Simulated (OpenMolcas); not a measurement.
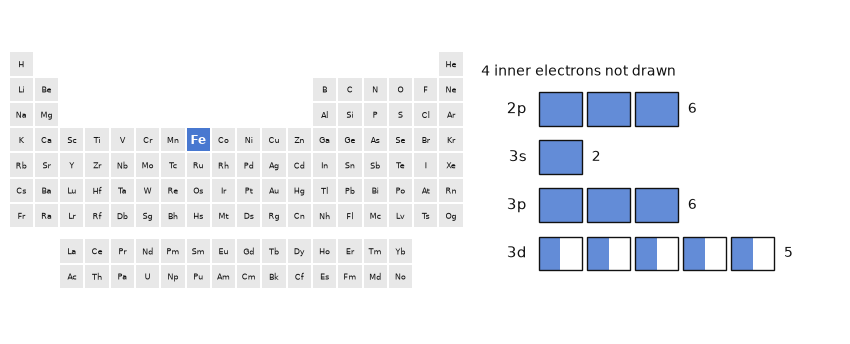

**Figure 1.** Left, the place of iron in the periodic table; right, the outer shells of the leading configuration of the lowest level: a box for each of the 2l + 1 orbitals, shaded by the share of the shell that is filled, with the electron count at the right.

## Run report: Fe³⁺, multiconfigurational calculation

Fe³⁺, among 6 point charges of −0.75 e at 1.88 Å, octahedron (Oh), whose field is part of the energies. Computed at this level: state-averaged SS-CASPT2, IPEA shift 0.25, imaginary shift 0.1 hartree, closed shells 3s 3p correlated, active space 5 electrons in the shell 3d, basis ANO-RCC-VDZP, DKH2 scalar Hamiltonian, spin-orbit coupling by RASSI with atomic mean-field integrals (OpenMolcas).

## Log (extracts)
```
--- CASPT2 ---
Orbital specifications:
      -----------------------

      Symmetry species                           1   2
                                                ag  au
      Frozen orbitals                            2   3
      Inactive orbitals                          1   3
      Active orbitals                            5   0
      Secondary orbitals                         7  13
      Deleted orbitals                           0   0
      Number of basis functions                 15  19
Type of calculation                        SS-CASPT2
      Fock operator                              state-specific
      IPEA shift                                 0.25
      Real shift                                 0.00
      Imaginary shift                            0.10
      The input orbitals will be transformed to quasi-canonical
Reference energy:       -1273.2786764860
      E2 (Non-variational):      -0.2623409324
      Shift correction:          -0.0000713455
      E2 (Variational):          -0.2624122779
      Total energy:           -1273.5410887638
      Residual norm:              0.0000000468
      Reference weight:           0.96179
      Contributions to the CASPT2 correlation energy
      Active & Virtual Only:         -0.0513184898
      One Inactive Excited:          -0.1354136450
      Two Inactive Excited:          -0.0756087976
::    CASPT2 Root  1     Total energy:  -1273.54108876
--- CASPT2 ---
Orbital specifications:
      -----------------------

      Symmetry species                           1   2
                                                ag  au
      Frozen orbitals                            2   3
      Inactive orbitals                          1   3
      Active orbitals                            5   0
      Secondary orbitals                         7  13
      Deleted orbitals                           0   0
      Number of basis functions                 15  19
Type of calculation                        SS-CASPT2
      Fock operator                              state-specific
      IPEA shift                                 0.25
      Real shift                                 0.00
      Imaginary shift                            0.10
      The input orbitals will be transformed to quasi-canonical
Reference energy:       -1273.1104026951
      E2 (Non-variational):      -0.2739888982
      Shift correction:          -0.0000833896
      E2 (Variational):          -0.2740722878
      Total energy:           -1273.3844749829
      Residual norm:              0.0000005528
      Reference weight:           0.95898
      Contributions to the CASPT2 correlation energy
      Active & Virtual Only:         -0.0552129213
      One Inactive Excited:          -0.1431575982
      Two Inactive Excited:          -0.0756183787
Reference energy:       -1273.1104026951
      E2 (Non-variational):      -0.2739923923
      Shift correction:          -0.0000833921
      E2 (Variational):          -0.2740757845
      Total energy:           -1273.3844784795
      Residual norm:              0.0000005529
      Reference weight:           0.95898
      Contributions to the CASPT2 correlation energy
      Active & Virtual Only:         -0.0552146124
      One Inactive Excited:          -0.1431590807
      Two Inactive Excited:          -0.0756186992
::    CASPT2 Root  1     Total energy:  -1273.38447498
::    CASPT2 Root  2     Total energy:  -1273.38447848
::    CASPT2 Root  3     Total energy:  -1273.38440040
::    CASPT2 Root  4     Total energy:  -1273.38327187
::    CASPT2 Root  5     Total energy:  -1273.38330176
::    CASPT2 Root  6     Total energy:  -1273.38329819
::    CASPT2 Root  7     Total energy:  -1273.38259884
::    CASPT2 Root  8     Total energy:  -1273.38259613
::    CASPT2 Root  9     Total energy:  -1273.38176876
::    CASPT2 Root 10     Total energy:  -1273.36357454
::    CASPT2 Root 11     Total energy:  -1273.36351764
::    CASPT2 Root 12     Total energy:  -1273.36357514
::    CASPT2 Root 13     Total energy:  -1273.35211010
::    CASPT2 Root 14     Total energy:  -1273.35210456
::    CASPT2 Root 15     Total energy:  -1273.35211223
::    CASPT2 Root 16     Total energy:  -1273.35089908
::    CASPT2 Root 17     Total energy:  -1273.35089509
::    CASPT2 Root 18     Total energy:  -1273.28345617
::    CASPT2 Root 19     Total energy:  -1273.28345366
::    CASPT2 Root 20     Total energy:  -1273.28345573
::    CASPT2 Root 21     Total energy:  -1273.28070507
::    CASPT2 Root 22     Total energy:  -1273.28128659
::    CASPT2 Root 23     Total energy:  -1273.28070741
::    CASPT2 Root 24     Total energy:  -1273.28085818
--- CASPT2 ---
Orbital specifications:
      -----------------------

      Symmetry species                           1   2
                                                ag  au
      Frozen orbitals                            2   3
      Inactive orbitals                          1   3
      Active orbitals                            5   0
      Secondary orbitals                         7  13
      Deleted orbitals                           0   0
      Number of basis functions                 15  19
Type of calculation                        SS-CASPT2
      Fock operator                              state-specific
      IPEA shift                                 0.25
      Real shift                                 0.00
      Imaginary shift                            0.10
      The input orbitals will be transformed to quasi-canonical
Reference energy:       -1273.0385692637
      E2 (Non-variational):      -0.2731974141
      Shift correction:          -0.0000839831
      E2 (Variational):          -0.2732813972
      Total energy:           -1273.3118506609
      Residual norm:              0.0000002771
      Reference weight:           0.95906
      Contributions to the CASPT2 correlation energy
      Active & Virtual Only:         -0.0526338527
      One Inactive Excited:          -0.1522208325
      Two Inactive Excited:          -0.0683427289
Reference energy:       -1273.0385692637
      E2 (Non-variational):      -0.2731062956
      Shift correction:          -0.0000839651
      E2 (Variational):          -0.2731902607
      Total energy:           -1273.3117595244
      Residual norm:              0.0000002797
      Reference weight:           0.95909
      Contributions to the CASPT2 correlation energy
      Active & Virtual Only:         -0.0526048425
      One Inactive Excited:          -0.1521626302
      Two Inactive Excited:          -0.0683388229
::    CASPT2 Root  1     Total energy:  -1273.31185066
::    CASPT2 Root  2     Total energy:  -1273.31175952
::    CASPT2 Root  3     Total energy:  -1273.31184944
::    CASPT2 Root  4     Total energy:  -1273.31143897
::    CASPT2 Root  5     Total energy:  -1273.31100796
::    CASPT2 Root  6     Total energy:  -1273.31096109
::    CASPT2 Root  7     Total energy:  -1273.31100103
::    CASPT2 Root  8     Total energy:  -1273.31125739
::    CASPT2 Root  9     Total energy:  -1273.31108790
::    CASPT2 Root 10     Total energy:  -1273.31083289
::    CASPT2 Root 11     Total energy:  -1273.31017332
::    CASPT2 Root 12     Total energy:  -1273.31012737
::    CASPT2 Root 13     Total energy:  -1273.30901427
::    CASPT2 Root 14     Total energy:  -1273.29910745
::    CASPT2 Root 15     Total energy:  -1273.29911676
::    CASPT2 Root 16     Total energy:  -1273.29924392
::    CASPT2 Root 17     Total energy:  -1273.29708631
::    CASPT2 Root 18     Total energy:  -1273.29713567
::    CASPT2 Root 19     Total energy:  -1273.29020837
::    CASPT2 Root 20     Total energy:  -1273.29010589
::    CASPT2 Root 21     Total energy:  -1273.29021116
::    CASPT2 Root 22     Total energy:  -1273.28760067
::    CASPT2 Root 23     Total energy:  -1273.28446444
::    CASPT2 Root 24     Total energy:  -1273.28423780
::    CASPT2 Root 25     Total energy:  -1273.28445283
::    CASPT2 Root 26     Total energy:  -1273.26595124
::    CASPT2 Root 27     Total energy:  -1273.26591944
::    CASPT2 Root 28     Total energy:  -1273.26601933
::    CASPT2 Root 29     Total energy:  -1273.26471046
::    CASPT2 Root 30     Total energy:  -1273.26471237
```

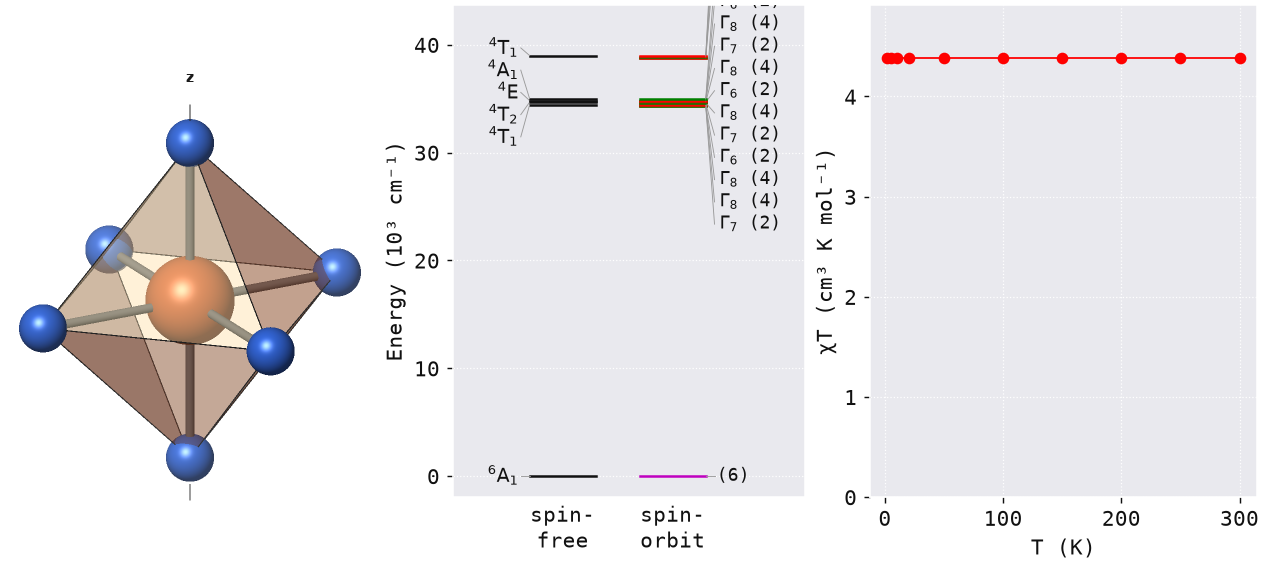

**Figure 2.** Fe³⁺ (3d⁵) among 6 point charges of −0.75 e at 1.88 Å, arranged as: octahedron (Oh), with its levels and susceptibility. Labels give the representation in O, Td, D4 or D3 as the site allows (double group for half-integer spin) where it could be assigned and, in brackets, the degeneracy; spin-free states, where drawn, share the zero of the spin-orbit levels. Powder susceptibility by Van Vleck's formula. The ground level is 6-fold degenerate, 100 % from states of spin multiplicity 6. The next level lies at 34,300 cm⁻¹ (Γ₇). The lowest spin-free state is ⁶A₁, from the free-ion S term. χT is 4.39 cm³ K mol⁻¹ at 2 K and 4.39 at 300 K, an effective moment of 5.92 μB.

## Input
```
&GATEWAY
Coord
1

Fe 0.0 0.0 0.0
Basis=ANO-RCC-VDZP
Group=XYZ
NoMove
AngMom=0.0 0.0 0.0
AMFI
XField
3 Angstrom 0
1.880000 0.000000 0.000000 -0.750000
0.000000 1.880000 0.000000 -0.750000
0.000000 0.000000 1.880000 -0.750000
&SEWARD
&RASSCF
FileOrb=start.orb
Symmetry=1
Spin=6
nActEl=5 0 0
Inactive=3 6
Ras2=5 0
CIRoot=1 1 1
SDav=1
CIMx=300
Iter=120 100
PrWF=0.3
OrbListing=Nothing
MaxOrb=0
>>> COPY $Project.JobIph JOB001
&RASSCF
FileOrb=start.orb
Symmetry=1
Spin=4
nActEl=5 0 0
Inactive=3 6
Ras2=5 0
CIRoot=24 24 1
SDav=24
CIMx=300
Iter=120 100
PrWF=0.3
OrbListing=Nothing
MaxOrb=0
>>> COPY $Project.JobIph JOB002
&RASSCF
FileOrb=start.orb
Symmetry=1
Spin=2
nActEl=5 0 0
Inactive=3 6
Ras2=5 0
CIRoot=75 75 1
SDav=75
CIMx=300
Iter=120 100
PrWF=0.3
OrbListing=Nothing
MaxOrb=0
>>> COPY $Project.JobIph JOB003
&RASSI
NrOfJobIphs=3 1 24 75
1
1 2 3 4 5 6 7 8 9 10 11 12 13 14 15 16 17 18 19 20 21 22 23 24
1 2 3 4 5 6 7 8 9 10 11 12 13 14 15 16 17 18 19 20 21 22 23 24 25 26 27
28 29 30 31 32 33 34 35 36 37 38 39 40 41 42 43 44 45 46 47 48 49 50 51
52 53 54 55 56 57 58 59 60 61 62 63 64 65 66 67 68 69 70 71 72 73 74 75
IphNames
JOB001
JOB002
JOB003
EJob
SpinOrbit
DIPRint=1.0
SOCoupling=1000.0
Subsets=2
Property=9
'ANGMOM' 1 'ANGMOM' 2 'ANGMOM' 3 'MLTPL  1' 1 'MLTPL  1' 2 'MLTPL  1' 3
'AMFI' 1 'AMFI' 2 'AMFI' 3
SOProperty=3
'ANGMOM' 1 'ANGMOM' 2 'ANGMOM' 3
>>> COPY JOB001 $Project.JobIph
&CASPT2
Multistate=1 1
Frozen=2 3
IPEA=0.25
Imaginary=0.1
MaxIter=60
WThr=0.0 0.3 0.05
PrWF=0.5
NoMix
>>> COPY JOB002 $Project.JobIph
&CASPT2
Multistate=24 1 2 3 4 5 6 7 8 9 10 11 12 13 14 15 16 17 18 19 20 21 22
23 24
NoMult
Frozen=2 3
IPEA=0.25
Imaginary=0.1
MaxIter=60
WThr=0.0 0.3 0.05
PrWF=0.5
NoMix
>>> COPY JOB003 $Project.JobIph
&CASPT2
Multistate=75 1 2 3 4 5 6 7 8 9 10 11 12 13 14 15 16 17 18 19 20 21 22
23 24 25 26 27 28 29 30 31 32 33 34 35 36 37 38 39 40 41 42 43 44 45 46
47 48 49 50 51 52 53 54 55 56 57 58 59 60 61 62 63 64 65 66 67 68 69 70
71 72 73 74 75
NoMult
Frozen=2 3
IPEA=0.25
Imaginary=0.1
MaxIter=60
WThr=0.0 0.3 0.05
PrWF=0.5
NoMix
```

The file start.orb holds starting orbitals from an earlier step. A driver script formed the levels outside the program, from RASSI's spin-orbit matrix and the CASPT2 energies (for multi-state variants, the effective Hamiltonian), averaged over the components of each term or state. The log and the time are those of the CASPT2 step.

Command:
```bash
OMP_NUM_THREADS=1 MOLCAS_MEM=1689 MOLCAS_PROJECT=a pymolcas a.inp > a.log  # once for each step of the input, in one work folder
```

## Results in brief

- outcome: converged
- energy of the lowest spin-free term: −1273.54109 hartree
- energy of the lowest spin-orbit level: −1273.54123 hartree
- CASPT2 correlation energy: −0.2624 hartree
- largest spread among components of a term: 127.6 cm⁻¹
- lowest reference weight: 0.950
- hardware: 1 thread of Intel Xeon (Sapphire Rapids), 64 GiB of memory available, shared host
- wall time: 5 s

## Remarks

The components of ⁴T2, which symmetry makes degenerate, are split by 128 cm⁻¹ in CASPT2, and those of 5 more by over 50 cm⁻¹. This is an artefact; the levels of such states rest on averages and are uncertain by about as much. Limits: point charges lack covalency, field too small at true ligand charges; small active space favours high spin, ground spin may be wrong.
